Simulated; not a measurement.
**Formation energy and levels of the self-interstitial Ga_i (6-fold void) in Ga2O3 (C2/m)**

Aim: at which Fermi levels does Ga_i (6-fold void) in Ga2O3 (C2/m) change its charge? The model is a cell of 120 host atoms with 1 Ga put in.

Program: an electronic-structure code. Level of theory: place-levels on r2SCAN runs: charge-transition levels and formation energies with image-charge correction and potential alignment at the atomic sites; PAW set soft_1. Results are calculated unless marked as measured.

**Measured values to reproduce.**

For Ga2O3, monoclinic beta (nominally undoped (-201) EFG wafer, 0.65 mm thick, 300 K), “Theoretical and experimental investigation of optical absorption anisotropy in beta-Ga2O3” (2015, arxiv:1511.02601) gives, by polarised optical absorption, Tauc extrapolation: band gap (optical absorption edge, E parallel to [102]) 4.52 eV [Absorption onset of a 0.65 mm thick n-type (-201) wafer, a different sample from the E||c …].

Report form: the programs' logs are mostly left out.

In doubt: warnings of the run leave room for a lower electronic state (in some of the runs), so energies may not be the lowest and differences between runs may mislead.

## Step 1: The starting structure

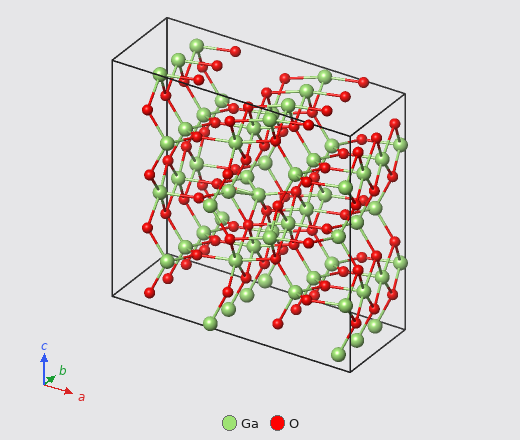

Start, viewed slightly off an axis; gallium green, oxygen red. Some periodic images of atoms are drawn too.

The cell holds 121 atoms: 49 Ga and 72 O. Cell: a = 12.253 Å, b = 9.117 Å, c = 11.616 Å, α = 90.0°, β = 103.8°, γ = 90.0°. It derives from Ga2O3 (space group C2/m). Nearest the centre at fractional (0.678, 0.667, 0.380): Ga121 at 0.00 Å, O96 at 1.90 Å, O56 at 1.90 Å, Ga88 at 1.90 Å, Ga48 at 1.90 Å, O100 at 1.90 Å, O90 at 2.11 Å, Ga84 at 2.55 Å.

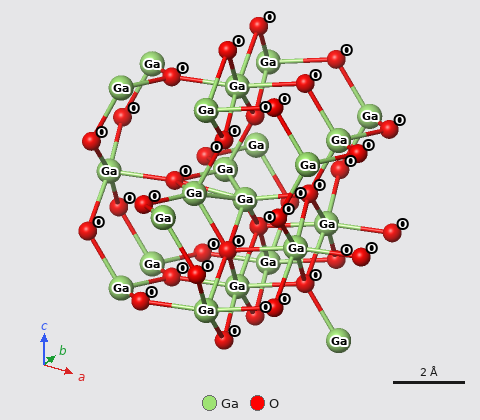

The atoms within 5 Å of the centre.

Screening for the image-charge correction: ε∞ = (4.07, 4.18, 4.18), ε0 = principal values (10.78, 10.83, 13.86), computed on the host (DFPT, PBEsol, on the r2SCAN cell), and a cell off the functional's own equilibrium shifts the ionic part.

The cell's shortest repeat is 9.1 Å.

## Step 2: Charge states

Levels follow from differences of total energies between charge states, each relaxed by itself.

Each atom starts 0.05 Å or so off its site in a random direction: a symmetric start keeps its symmetry, and would miss off-centre moves and Jahn–Teller distortions. Forces are taken at one point at (¼, ¼, ¼). The cell holds 1 electron fewer than the neutral one, with a uniform background that keeps it neutral on the whole.

The sampling was tested on the host first: at the k-points planned (1x1x1 shifted 0.25 0.25 0.25) its energy lies 0.000 eV an atom from the dense-mesh value, under the bound of 0.02 eV set for this test; that bounds the host's error, not the defect's.

One of the inputs; charge, spin and start change from state to state.

qp1.relax/input.yaml reads:

```yaml
crystal:
  lattice:
    - [12.25319083, 0.0, -0.00523009]
    - [0.0, 3.03896096, 0.0]
    - [-1.38346229, 0.0, 5.64095242]
  atoms:
    - { symbol: Ga, position: [0.34129147, 0.0, 0.68554557] }
    - { symbol: Ga, position: [0.84129147, 0.5, 0.68554557] }
    - { symbol: Ga, position: [0.15870853, 0.5, 0.31445443] }
    - { symbol: Ga, position: [0.65870853, 0.0, 0.31445443] }
    - { symbol: Ga, position: [0.4094761, 0.5, 0.2051927] }
    - { symbol: Ga, position: [0.9094761, 0.0, 0.2051927] }
    - { symbol: Ga, position: [0.0905239, 0.0, 0.7948073] }
    - { symbol: Ga, position: [0.5905239, 0.5, 0.7948073] }
    - { symbol: O, position: [0.003746, 0.5, 0.74380369] }
    - { symbol: O, position: [0.503746, 0.0, 0.74380369] }
    - { symbol: O, position: [0.496254, 0.0, 0.25619631] }
    - { symbol: O, position: [0.996254, 0.5, 0.25619631] }
    - { symbol: O, position: [0.32666853, 0.5, 0.43647625] }
    - { symbol: O, position: [0.82666853, 0.0, 0.43647625] }
    - { symbol: O, position: [0.17333147, 0.0, 0.56352375] }
    - { symbol: O, position: [0.67333147, 0.5, 0.56352375] }
    - { symbol: O, position: [0.16419004, 0.0, 0.10911846] }
    - { symbol: O, position: [0.66419004, 0.5, 0.10911846] }
    - { symbol: O, position: [0.33580996, 0.5, 0.89088154] }
    - { symbol: O, position: [0.83580996, 0.0, 0.89088154] }
  supercell: [1, 3, 2]
  defects:
    - { interstitial: { symbol: Ga, position: [0.677995, 0.666667, 0.38046] } }
total_charge: 1
basis:
  ecutwfc: 500
  xc_grid: 2
hamiltonian:
  xc: r2scan
  pseudopotentials: { kind: paw, paw: { folder: soft_1 } }
kpoints:
  mp_grid: { grid: [1, 1, 1], shift: [0.25, 0.25, 0.25] }
scf:
  occupations: { method: fixed }
  max_iter: 60
output:
  forces: true
  charged_corrections:
    epsilon: [4.07, 4.18, 4.18]
    static_epsilon: [[11.02, 0.0, -0.83], [0.0, 10.83, 0.0], [-0.83, 0.0, 13.62]]
relax:
  f_tol: 0.02
  max_steps: 80
  random_displacement: { amplitude: 0.05, seed: 2960 }
checkpoint:
  write: "../qp1.relax.run"
  compress: false
  write_wavefunctions: true
  write_every: 100000
```

Launch:

```console
$ dft run input.yaml --threads 32 --pin off --max-ram 56524MiB --backend cuda --events-out ev --progress --plain --runs-dir out --max-vram 78GiB
```

Defect states can disperse in a cell of this size, so the energy is taken again at a 2×2×2 shifted mesh, on the relaxed structure.

The run of this state that the levels use, under r2SCAN:

qp1.point/input.yaml reads:

```yaml
crystal:
  checkpoint: "../qp1.relax.run"
  host: checkpoint
total_charge: 1
basis:
  ecutwfc: 500
  xc_grid: 2
hamiltonian:
  xc: r2scan
  pseudopotentials: { kind: paw, paw: { folder: soft_1 } }
kpoints:
  mp_grid: { grid: [2, 2, 2], shift: [0.5, 0.5, 0.5] }
scf:
  occupations: { method: fermi_dirac, width: 0.01 }
  max_iter: 60
output:
  forces: true
  eigenvalues: true
  charged_corrections:
    epsilon: [4.07, 4.18, 4.18]
    static_epsilon: [[11.02, 0.0, -0.83], [0.0, 10.83, 0.0], [-0.83, 0.0, 13.62]]
    defect_position: [0.677995, 0.666667, 0.38046]
  eigenstates: { localisation: true }
  populations: true
  band_densities: [{ bands: [v1, v1] }, { bands: [c1, c1] }]
  write_density: true
  write_potential: true
  volumetric_format: npy
checkpoint:
  read: "../qp1.relax.run"
  write: "../qp1.point.run"
  compress: false
  write_wavefunctions: false
  write_every: 100000
```

Relaxations under r2SCAN at one point at (¼, ¼, ¼); times on 1 × NVIDIA GB200 with 32 threads of Arm Neoverse V2, shared host:

| charge | moment (μB) | occupations | outcome | steps | largest displacement against the far atoms (Å) | time |
| --- | --- | --- | --- | --- | --- | --- |
| 0 | 1 | fixed | converged | 15 | 1.20 | 35 s |
| +1 | 0 | fixed | converged | 16 | 1.19 | 20 s |
| +2 | 1 | fixed | converged | 16 | 1.67 | 35 s |
| +3 | 0 | fixed | converged | 8 | 0.87 | 11 s |

Single points under r2SCAN at a 2×2×2 shifted mesh; times on 1 × NVIDIA GB200 with 32 threads of Arm Neoverse V2, shared host:

| charge | moment (μB) | occupations | outcome | time |
| --- | --- | --- | --- | --- |
| 0 | 1 | fermi-dirac | converged | 16 s |
| +1 | 0 | fermi-dirac | converged | 7.2 s |
| +2 | 1 | fermi-dirac | converged | 18 s |
| +3 | 0 | fermi-dirac | converged | 7.2 s |

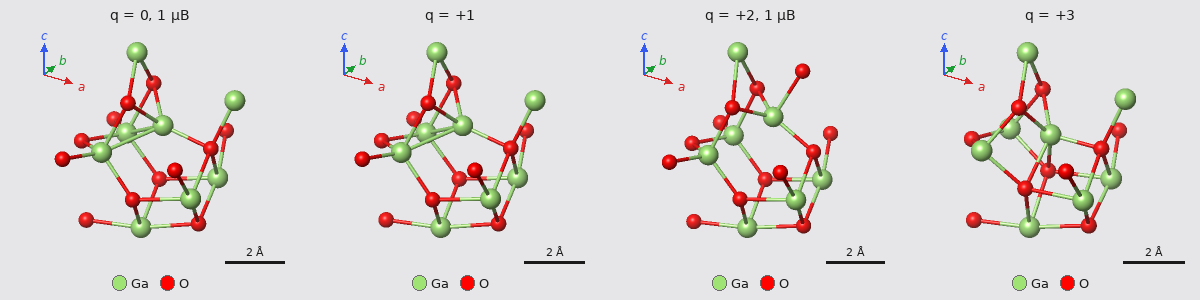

The structures near the centre after relaxation with r2SCAN, by charge.

Distances (Å) from Ga121 to the nearest atoms after relaxation with r2SCAN:

| charge | moment (μB) | 1. | 2. | 3. | 4. | 5. | 6. |
| --- | --- | --- | --- | --- | --- | --- | --- |
| 0 | 1 | O 1.83 | O 2.01 | O 2.02 | Ga 2.38 | Ga 2.38 | Ga 2.65 |
| +1 | 0 | O 1.83 | O 2.00 | O 2.01 | Ga 2.38 | Ga 2.39 | Ga 2.65 |
| +2 | 1 | O 1.85 | O 1.91 | O 1.91 | O 2.01 | Ga 2.55 | Ga 2.59 |
| +3 | 0 | O 1.77 | O 1.93 | O 1.93 | O 2.08 | O 2.08 | Ga 2.50 |

## Step 3: Placing the levels, r2SCAN

A charged cell interacts with its images and the background, and its potential has another zero than the host's. place-levels removes the first by a point-charge model, screened by the static dielectric constant since the ions have relaxed around the charge, and the second by comparing potentials at atoms far from the defect.

The host is a run of the defect-free crystal in the same cutoffs, grids and k-points, so that basis and sampling errors cancel in part in the differences. Its band edges come from a run of the primitive cell that searches the zone for them. The host is run in a cell of 20 atoms on a matching mesh. Chemical potentials are energies per atom of Ga (alpha-Ga (Cmce)), run with the same functional and cutoff.

levels.point.yaml reads:

```yaml
host:
  run: host.point.run
  levels_from: { run: edges.point.run }
states: [q0_M1.point.run, qp1.point.run, qp2_M1.point.run, qp3.point.run]
geometry_from:
  q0_M1.point.run: q0_M1.relax.run
  qp1.point.run: qp1.relax.run
  qp2_M1.point.run: qp2_M1.relax.run
  qp3.point.run: qp3.relax.run
  host.point.run: host.relax.run
chemical_potentials:
  Ga:
    energy: -3790.270342
    dataset: <sha256 of the dataset>
epsilon: [4.07, 4.18, 4.18]
static_epsilon:
  - [11.02, 0.0, -0.83]
  - [0.0, 10.83, 0.0]
  - [-0.83, 0.0, 13.62]
vertical:
  - { from: qp1.point.run, to: qp1.point_neutral.run }
  - { from: qp2_M1.point.run, to: qp2_M1.point_neutral.run }
  - { from: qp3.point.run, to: qp3.point_neutral.run }
```

Launch:

```console
$ dft place-levels levels.point.yaml -- --threads 32 --pin off --max-ram 56524MiB --backend cuda --max-vram 78GiB
```

It took 0.54 s on 32 threads of Arm Neoverse V2, shared host.

Under r2SCAN the gap is 3.04 eV, (+3/+2) 2.44, (+2/+1) 2.54, (+1/0) 3.06 (outside the gap) (with band filling) eV.

Levels between the charges placed, in eV above the valence top:

|  | gap (eV) | (+3/+2) | (+2/+1) | (+1/0) |
| --- | --- | --- | --- | --- |
| r2SCAN | 3.04 | 2.44 | 2.54 | 3.06 |

Corrections by state:

| charge | moment (μB) | image terms and alignment (eV) | band filling (eV) | ε used | over the lowest of its charge, as the program ranks them, band filling apart (eV) |
| --- | --- | --- | --- | --- | --- |
| +3 | 0.0 | 1.778 | - | principal values (10.78, 10.83, 13.86) | 0.000 |
| +2 | 1.0 | 0.999 | - | principal values (10.78, 10.83, 13.86) | 0.000 |
| +1 | 0.0 | 0.360 | - | principal values (10.78, 10.83, 13.86) | 0.000 |
| 0 | 1.0 | 0.000 | -0.731 | - | 0.000 |

The charged structures listed were also run neutral, and place-levels reads from each pair, by the potential or the spins, how wide the charge is by which they differ; that can be the carrier of either run.

| charge | rms radius (Å) | spread where it is widest against the cell (Å) | wide from (Å) | reading |
| --- | --- | --- | --- | --- |
| +3 | 6.5 | 3.44 | 1.58 | wide |
| +2 | 5.7 | 3.60 | 1.95 | wide |
| +1 | 7.0 | 4.47 | 1.95 | wide |

The neutral runs of these pairs need not share the spin of the lowest neutral state, and very wide values only mean spread over the cell.

From the program's caveats on the states, each cut to its opening words:

- charge +3: it parts from the run at its places by a charge that spreads by about 3.4 Å along one vector (1.6 Å or more is wide), by its potential at epsilon [4.07, 4.18, [...]
- charge +3: the far atoms show a dipole or second moment of the defect's charge, for which the correction takes or leaves out 0.054 eV: further moments aren't read, and [...]
- charge +3: its displacements don't fall off away from the defect: farther atoms stand 0.052 Å off the host's places
- charge +2 (1 μB): it parts from the run at its places by a charge that spreads by about 3.6 Å along one vector (2 Å or more is wide), by its potential at epsilon [4.07, 4.18, [...]
- charge +2 (1 μB): the far atoms show a dipole or second moment of the defect's charge, for which the correction takes or leaves out 0.062 eV: further moments aren't read, and [...]
- charge +2 (1 μB): its displacements don't fall off away from the defect: farther atoms stand 0.038 Å off the host's places
- charge +2 (1 μB), 0 (1 μB): flagged: stability check not made
- charge +1: it parts from the run at its places by a charge that spreads by about 4.5 Å along one vector (2 Å or more is wide), by its potential at epsilon [4.07, 4.18, [...]
- charge +1, 0 (1 μB): its displacements don't fall off away from the defect: farther atoms stand 0.03 Å off the host's places
- charge 0 (1 μB): a band-filling correction moves a carrier to the host's band edge, which changes its energy by -0.731 eV
- charge 0 (1 μB): its alignment with the host at atomic sites is doubtful: the mean over the far sites moves by -0.0616 eV from their farther parts to their nearer, more than [...]
- charge 0 (1 μB): its moments are held at its close (magnetization.spin_locking), by a field of 0.039 eV a Bohr magneton, and its energy and levels are of the state that this [...]

The host's formation energy from the elements is -2.085 eV per atom; it sets how far the chemical potentials can move.

Limit set by the element alone; other compounds of these elements are not counted. Chemical potentials from the elements' reference states: Ga 0.00 eV, O -3.48 eV. Formation energies (Ga-rich), with the Fermi level at the valence top and at the conduction bottom (gap 3.04 eV):

| charge | at valence top (eV) | at conduction bottom (eV) | correction included (eV) |
| --- | --- | --- | --- |
| +3 | -2.88 | 6.23 | 1.78 |
| +2 | -0.44 | 5.63 | 1.00 |
| +1 | 2.10 | 5.14 | 0.36 |
| 0 | 5.16 | 5.16 | -0.73 |

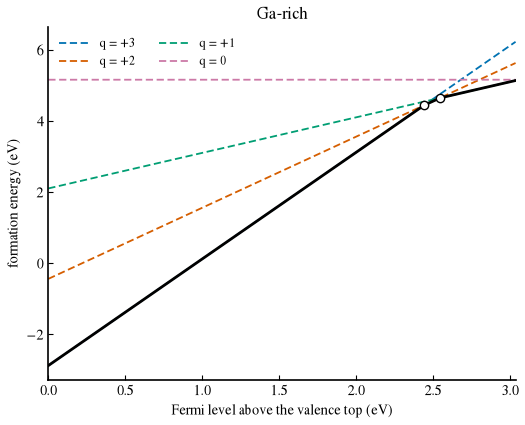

Formation energy against Fermi level; the thick line follows the lowest charge state and circles mark the transition levels.

Limit set by the element alone; other compounds of these elements are not counted. Chemical potentials from the elements' reference states: O 0.00 eV, Ga -5.21 eV. Formation energies (O-rich), with the Fermi level at the valence top and at the conduction bottom (gap 3.04 eV):

| charge | at valence top (eV) | at conduction bottom (eV) | correction included (eV) |
| --- | --- | --- | --- |
| +3 | 2.34 | 11.44 | 1.78 |
| +2 | 4.77 | 10.84 | 1.00 |
| +1 | 7.32 | 10.35 | 0.36 |
| 0 | 10.37 | 10.37 | -0.73 |

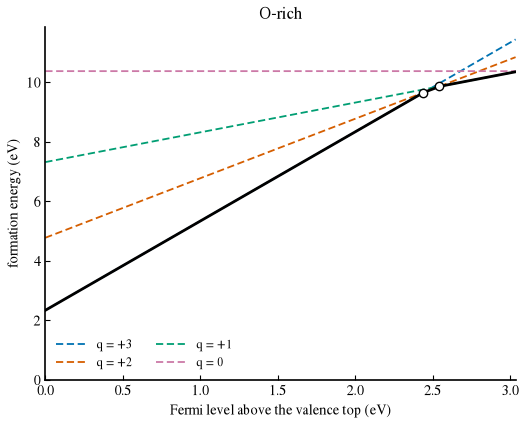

Formation energy against Fermi level; the thick line follows the lowest charge state and circles mark the transition levels.

The charge transition levels (eV, zero at the valence-band top of the host):

|  | conduction bottom | valence top |
| --- | --- | --- |
| Ga_i (6-fold void) | 3.04 | 0.00 |

|  | level | energy (eV) |
| --- | --- | --- |
| Ga_i (6-fold void) | (+3/+2) | 2.44 |
| Ga_i (6-fold void) | (+2/+1) | 2.54 |
| Ga_i (6-fold void) | (+1/0) | 3.06 |

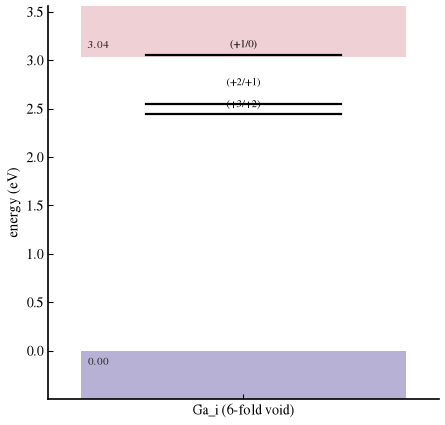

Charge transition levels. Shaded: valence and conduction bands.

## Step 4: The same at the relaxations' own k-points

The relaxations' own energies give the levels at their sampling, for comparison.

levels.relax_mesh.yaml reads:

```yaml
host:
  run: host.relax.run
  levels_from: { run: edges.relax.run }
states: [q0_M1.relax.run, qp1.relax.run, qp2_M1.relax.run, qp3.relax.run]
chemical_potentials:
  Ga:
    energy: -3790.270342
    dataset: <sha256 of the dataset>
```

Launch:

```console
$ dft place-levels levels.relax_mesh.yaml -- --threads 32 --pin off --max-ram 56524MiB --backend cuda --max-vram 78GiB
```

Elapsed: 0.17 s, on 32 threads.

Levels between neighbouring charges, in eV above the valence top:

|  | gap (eV) | (+3/+2) | (+2/+1) | (+1/0) |
| --- | --- | --- | --- | --- |
| one point at (¼, ¼, ¼) | 3.04 | 2.45 | 2.54 | 3.06 |
| a 2×2×2 shifted mesh | 3.04 | 2.44 | 2.54 | 3.06 |

Going from one point at (¼, ¼, ¼) to a 2×2×2 shifted mesh moves the levels that carry no band-filling term by up to 0.01 eV and formation energies against the elements by up to 0.01 eV; band-filling terms, which differ between samplings, are in these energies.

## Step 5: Placing the levels, PBEsol

PBEsol on the same structure is run to see how far the result rests on the functional, though not on the errors that semilocal functionals share; the sampling changes too, to one point at (¼, ¼, ¼), so differences hold both changes.

qp1.pbesol/input.yaml reads:

```yaml
crystal:
  checkpoint: "../qp1.relax.run"
  host: checkpoint
total_charge: 1
basis:
  ecutwfc: 420
  xc_grid: 2
hamiltonian:
  xc: pbesol
  pseudopotentials: { kind: paw, paw: { folder: soft_1 }, xc_functional: pbe }
kpoints:
  mp_grid: { grid: [1, 1, 1], shift: [0.25, 0.25, 0.25] }
scf:
  occupations: { method: fermi_dirac, width: 0.01 }
  max_iter: 60
output:
  forces: true
  eigenvalues: true
  charged_corrections:
    epsilon: [4.07, 4.18, 4.18]
    static_epsilon: [[11.02, 0.0, -0.83], [0.0, 10.83, 0.0], [-0.83, 0.0, 13.62]]
    defect_position: [0.677995, 0.666667, 0.38046]
checkpoint:
  write: "../qp1.pbesol.run"
  compress: false
  write_wavefunctions: false
  write_every: 100000
```

Wall time 2.8 s (1 × NVIDIA GB200 with 32 threads); peak memory 1.4 GiB; 5.9 s of CPU time.

levels.pbesol.yaml reads:

```yaml
host:
  run: host.pbesol.run
  levels_from: { run: edges.pbesol.run }
states: [q0_M1.pbesol.run, qp1.pbesol.run, qp2_M1.pbesol.run, qp3.pbesol.run]
geometry_from:
  q0_M1.pbesol.run: q0_M1.relax.run
  qp1.pbesol.run: qp1.relax.run
  qp2_M1.pbesol.run: qp2_M1.relax.run
  qp3.pbesol.run: qp3.relax.run
  host.pbesol.run: host.relax.run
chemical_potentials:
  Ga:
    energy: -3743.205341
    dataset: <sha256 of the dataset>
```

Launch:

```console
$ dft place-levels levels.pbesol.yaml -- --threads 32 --pin off --max-ram 56524MiB --backend cuda --max-vram 78GiB
```

Wall time 0.33 s (32 threads).

Under PBEsol the gap is 2.28 eV, (+3/+2) 2.03, (+2/+1) 2.08, (+1/0) 2.29 (outside the gap) (with band filling) eV.

## Step 6: The ladder

Levels between neighbouring charges, in eV above each run's own valence top:

|  | gap (eV) | (+3/+2) | (+2/+1) | (+1/0) | GPU time a state at this stage (restarts are quicker than cold starts) |
| --- | --- | --- | --- | --- | --- |
| r2SCAN, 2×2×2 shifted mesh | 3.04 | 2.44 | 2.54 | 3.06 | 12 s |
| PBEsol on r2SCAN structures, (¼, ¼, ¼) | 2.28 | 2.03 | 2.08 | 2.29 | 2.9 s |

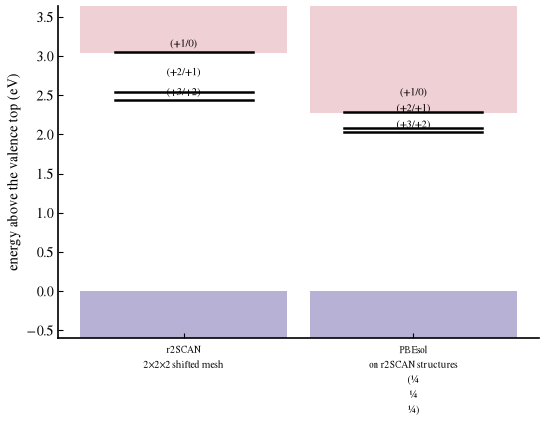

Levels between stable charges at each rung, each against its own band edges (shaded).

## Step 7: Summary of results

| Item | Value |
| --- | --- |
| gap of the host | 3.04 eV (r2SCAN) |
| level (plus 3/plus 2) | 2.44 eV above the valence top |
| level (plus 2/plus 1) | 2.54 eV above the valence top |
| level (plus 1/0) | 3.06 eV above the valence top, past the conduction bottom (3.79 eV above the valence top without the band-filling term) |
| lowest of the charges placed, just above the valence top (0.02 eV) | +3 |
| lowest of the charges placed, just below the conduction bottom (0.02 eV) | +1 |
| lowest formation energy at mid-gap of the charges run, Ga-rich | 1.68 eV |
| lowest formation energy at mid-gap of the charges run, O-rich | 6.89 eV |

Of the charges placed (0, +1, +2 and +3), the lowest changes at 2.44 eV (+3/+2) and 2.54 eV (+2/+1) above the valence top, in a gap of 3.04 eV. (+3/+2) and (+2/+1) lie nearer to a band edge than the share of the finite-size correction in them (0.78 and 0.64 eV), and that correction holds for a localised charge alone. Charges above +3 and below 0 were not placed, so these runs say nothing of levels that involve them. States placed: +3 at 0 μB; +2 at 1 μB; +1 at 0 μB; 0 at 1 μB. Other spin states or structures, where not listed, weren't placed. The program finds carriers beyond a band edge of the host and adds a band-filling term at charge 0 (-0.73 eV); steps to such a charge show no bound level, and a defect level inside a band would be read the same way. Corrections reach 1.8 eV, so the cell is small for these charges and their levels are rough. At charge 0, +1, +2 and +3 the atom put in ends up to 1.7 Å from its starting place, so the name tells the start alone and the levels can join different sites. Going from one point at (¼, ¼, ¼) to a 2×2×2 shifted mesh moves the levels that carry no band-filling term by up to 0.01 eV and formation energies against the elements by up to 0.01 eV; band-filling terms, which differ between samplings, are in these energies. The program doubts the alignment of potentials for at least one state, a sign that the cell is small. What this leaves open: r2SCAN makes the gap too small and tends to spread out bound carriers; where a gas molecule sets a chemical potential or the host's formation energy, its binding is uncorrected.

Calculation against experiment:

```
                                                                                                 quantity  measured           PBEsol           r2SCAN
band gap (least gap of the host; the measured gap is an optical one, which needn't be the least gap) (eV)      4.52  2.28 (-2.24 eV)  3.04 (-1.48 eV)
```

Measured values from arxiv:1511.02601 (2015).

How well it matches: For the band gap, of the levels listed nearest comes r2SCAN (-1.48 eV) and farthest PBEsol (-2.24 eV). Local and semilocal functionals usually give gaps below the measured ones. An optical gap can lie under the band gap by the exciton's binding. Zero-point and thermal motion shift the measured gap.

[Logs are printed without paths, hosts, clocks, repeated set-up lines and the standing remarks that a program may print on its own settings, such as how far it seeks lower states.]

[Hosts, paths, dates, database ids (printed as entryN), source tags and the programs' standing remarks are cut or masked in the printed files.]

[Where a table of states has a column of steps, it counts the stored structures, which are thinned; the runs took as many ionic steps or more.]

[A defect's name tells the site on which it was built; relaxed atoms can leave that site.]

[For some hosts the program warned that the k-mesh of the response run may be too coarse for force constants and the static dielectric constant; such warnings are not shown here.]
